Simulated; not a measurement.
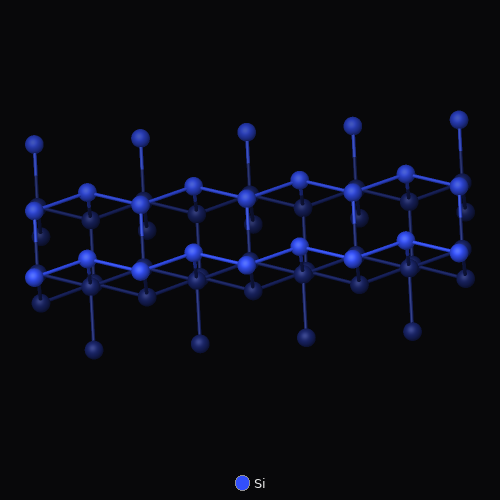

The system is Cl on a Si(110) slab cut from the Fd-3m phase, its upper half relaxed before the scan (12 atoms of substrate and one adsorbate in a 2 × 1 cell); the picture shows it without the atoms that are moved over the map. 
- Cl is moved over the surface cell at a fixed height above a rigid substrate; the origin of the map has the adsorbate above Si9; the height is held at 2.20 Å.
- Places are given modulo a cell vector. The map is drawn in real space over the plane of the surface.
- Grid: 6 × 6 points; 24 points were computed and 12 follow by symmetry.
- Places are given in fractions of the 1 × 1 surface cell.
- Energies: eV, counted from the lowest grid point.
- The magnetic moment jumps between some neighbouring points. At a fixed height the lowest place need not be the adsorption site.
- Computed with an electronic-structure code, DFT PBE+D3(BJ), scalar-relativistic, plane waves, PAW. Settings: cutoff 420 eV, k-mesh 4×5×1, gaussian smearing 0.05 eV, spin-polarised.

Range: position of Cl13 along the first surface vector from 0.000 to 0.833; position of Cl13 along the second surface vector from 0.000 to 0.833.

Predict the map.

Answer. The lowest grid point is at (3/6, 2/6) of the cell vectors [nearest 1 Si at 2.27 Å]. The highest grid point, (0/6, 3/6) of the cell vectors [nearest 2 Si at 3.26 Å], lies 1.25 eV above the lowest. At the lowest point the adsorbate has 1 Si at 2.27 Å as nearest neighbours, at the highest 2 Si at 3.26 Å.

```
second ↓, first →   0/6   1/6   2/6   3/6   4/6   5/6
              5/6  0.07  0.32  0.86  1.13  0.86  0.32
              4/6  0.88  0.97  1.14  1.22  1.14  0.97
              3/6  1.25  1.05  0.71  0.54  0.71  1.05
              2/6  1.09  0.80  0.23  0.00  0.23  0.80
              1/6  0.91  0.84  0.65  0.54  0.65  0.84
              0/6  0.26  0.43  0.85  1.05  0.85  0.43
```

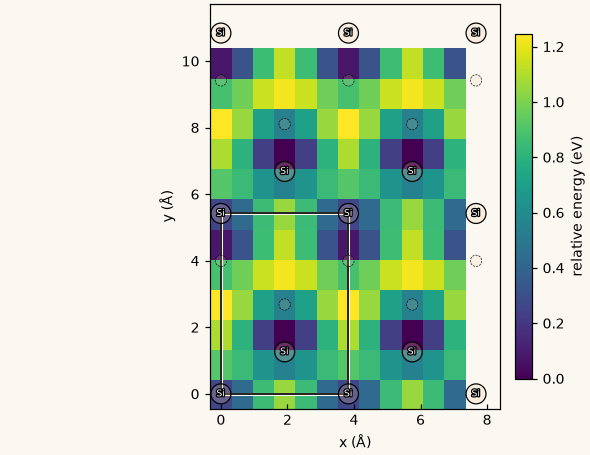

The picture shows one coloured cell a grid point, labelled circles for the atoms of the top layer and small ones for the second layer, the outline of one cell of the 2 × 2 shown.

Time for the 24 points that were run: 69 min on 2 threads of Arm Neoverse V2, on a shared host.

PAW datasets: the set soft_1.
